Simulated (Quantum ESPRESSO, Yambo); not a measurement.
Two runs on KF (Carobbiite).

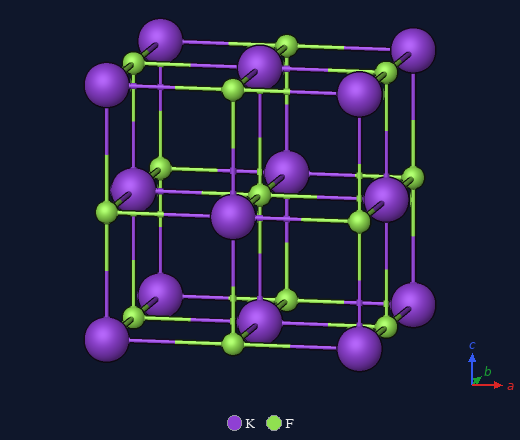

The structure (potassium purple, fluorine green). Some periodic images of atoms are drawn too.

The structure is cubic, space group Fm-3m (No. 225). Conventional cell: a = 5.344 Å, b = 5.344 Å, c = 5.344 Å, α = 90.00°, β = 90.00°, γ = 90.00°. Nearest to K lie 6 F at 2.67 Å. Nearest to F lie 6 K at 2.67 Å. Farther neighbours and most contacts between anions are not listed.

```
K F
1.0
     0.00000    2.67185    2.67185
     2.67185    0.00000    2.67185
     2.67185    2.67185    0.00000
K F
1 1
Direct
  0.00000 0.00000 0.00000
  0.50000 0.50000 0.50000
```

The cell and positions come from the Crystallography Open Database and are kept as given unless a step says otherwise.

The first (Yambo, G0W0 on PBE, norm-conserving files, 4×4×4 mesh, 191 bands, screening to 231.3 eV, Godby-Needs plasmon pole) moved the gap on the mesh from 6.20 eV to 9.63 eV.

Question: What gap does the second give (Yambo, one-shot Hartree-Fock on PBE, norm-conserving files, 4×4×4 mesh, 191 bands, static)?

17.69 eV, that is +8.07 eV from the first. Without screening, exchange opens the gap far too much.

The 4×4×4 mesh is coarse for this cell, which bears on the long-range parts of exchange and screening.

Measured cost of this study's runs, whether or not they are used above (KF, 2 atoms, cutoff 72 Ry), all on 4 MPI ranks of Arm Neoverse V2, shared host:

| program | run | level | k-mesh | bands | screening cutoff | frequencies | wall time |
| --- | --- | --- | --- | --- | --- | --- | --- |
| Quantum ESPRESSO's pw.x | SCF | PBE | 6×6×6 | – | – | – | 2.9 s |
| Quantum ESPRESSO's pw.x | states at fixed density | PBE | 4×4×4 | 458 | – | – | 42 s |

Each time is that of one step. Some steps read the files of earlier runs, which need not all be listed here.

[Paths, hosts, dates, memory and timing lines, banners, echoed tables and standing remarks are left out of the program output.]

[Logs are printed without paths, hosts, clocks, repeated set-up lines and the standing remarks that a program may print on its own settings, such as how far it seeks lower states.]

[Runs of the session that timed out or met a known fault of the program may be left out.]

[Hosts, paths, dates, database ids (printed as entryN), source tags and the programs' standing remarks are cut or masked in the printed files.]

[This study's Quantum ESPRESSO runs used version 7.5.]
